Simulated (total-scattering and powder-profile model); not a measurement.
# Reading crystallite size from peak widths: SbO₂

SbO₂ in the orthorhombic space group Imma, with a = 6.382 Å, b = 7.342 Å and c = 7.547 Å (computed by DFT). The lines were simulated for neutrons of 1.909 Å with everything equal but the crystallites: large ones, ones of 100 nm and 20 nm, and ones with a microstrain of 0.2 %. The left panel shows the shape that the simulation gives one line, without its neighbours; the right one shows the widths of all lines.

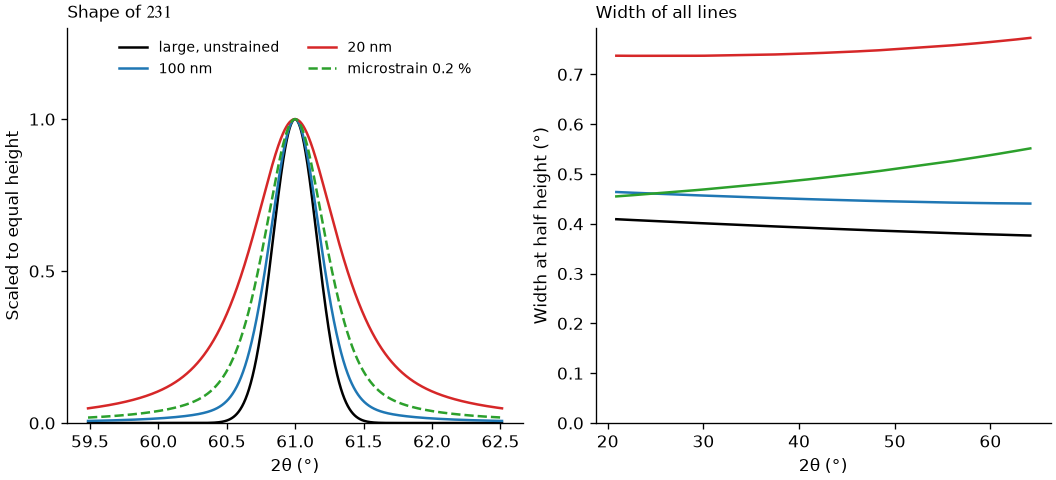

(231) at 61.0° is 0.378° wide for large, unstrained crystallites, which is the instrument's share, and 0.767° for crystallites of 20 nm. Scherrer's formula D = 0.9λ/(β cos θ), with the difference of 0.389° as β, gives 29 nm against the 20 nm put in; the two widths don't simply add, since the instrument's part is Gaussian and that of the size Lorentzian. Microstrain, a spread of the lattice constants, broadens lines by 4ε tan θ and so acts most at high angles (0.455° to 0.551° wide over this range at 0.2 %), while the size broadens them by 1/cos θ, nearly evenly at low angles. That difference tells the two apart. The run says nothing on whether this crystal structure is the stable one.

Measured cost of a run of the study that this comes from (pymatgen, X-ray powder pattern, SbO2): 0.96 s on 1 thread of Intel Xeon 6975P-C (Granite Rapids), shared host.
